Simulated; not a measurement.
# MgCr₂O₄: which moments are parallel?

MgCr₂O₄, tetragonal, space group I4₁/amd (No. 141). Collinear spins, PBEsol+U. Red arrows stand for moments up, blue ones for moments down; the arrows' direction in space is only a way to draw them. Other atoms are drawn small. Thin lines mark a cell that repeats in the calculation.

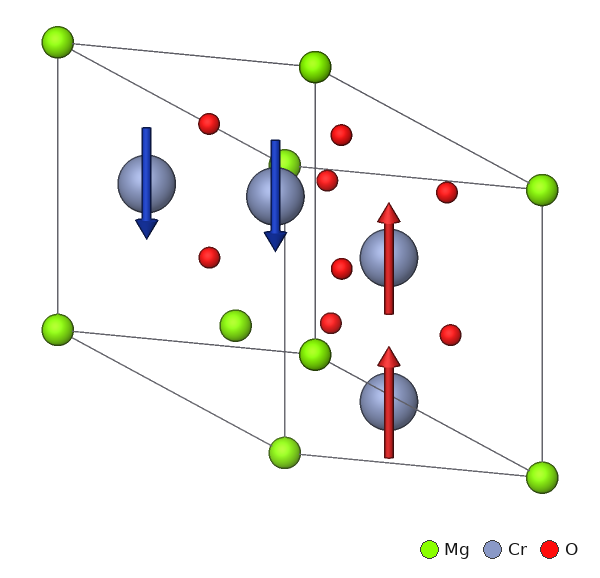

The Cr atoms carry 2.47 μB each, as the program attributes them to the atoms. Counted once each, as many moments point up as down, so the order is antiferromagnetic. Seen from any one Cr atom, of the 6 Cr at 2.94 Å, 2 are parallel and 4 antiparallel; of the 12 Cr at 5.10 Å, 4 are parallel and 8 antiparallel; all twelve Cr at 5.89 Å are parallel. One run doesn't tell whether another order has a lower energy.

Cost of the run (SCF, PBEsol+U, spin-polarised, MgCr2O4, 14 atoms, k-mesh 8×8×8, cutoff 420 eV): 37 s of wall time on 8 threads of Arm Neoverse V2, shared host.
